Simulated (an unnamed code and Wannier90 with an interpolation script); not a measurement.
# What G₀W₀ does to the density of states of MgPb₂TeO₆

MgPb₂TeO₆ (space group Fm3̄m, No. 225), a = 7.984 Å. LDA levels and G₀W₀ quasiparticle levels, both computed with the unnamed code and interpolated to a dense mesh through Wannier functions; each level is drawn as a Gaussian (σ = 0.21 eV), and only the bands next to the gap are shown, the empty ones as far up as the interpolation can be trusted.

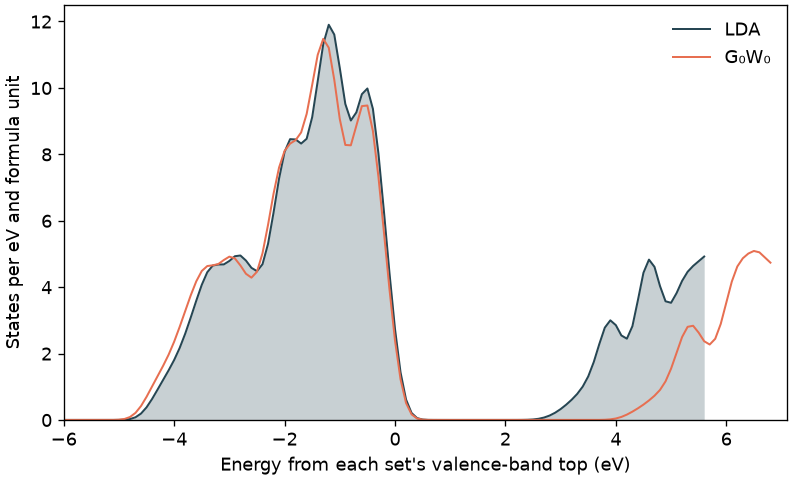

The quasiparticle correction widens the gap from 2.69 to 4.12 eV. The filled bands in the plot are 4.50 eV wide in LDA and 4.59 eV in G₀W₀. Spin–orbit coupling is left out. It splits the 6p states of Pb by over 1 eV, which narrows such gaps, often by several tenths of an eV. With larger bases and denser meshes the G₀W₀ gap would still shift a little. It also depends on the LDA levels that it starts from.

Measured cost of this study's runs, whether or not they are used above (LDA, MgTePb2O6, 10 atoms), on shared hosts:

| program | run | k-mesh | cutoff | empty bands | screening cutoff | frequencies | hardware | wall time |
| --- | --- | --- | --- | --- | --- | --- | --- | --- |
| unnamed code | G0W0 | 4×4×4 | 420 eV | 478 | 140 eV | contour deformation | 8 threads of Arm Neoverse N1 | 7 min |

Each time is that of one step. Some steps read the files of earlier runs, which need not all be listed here.
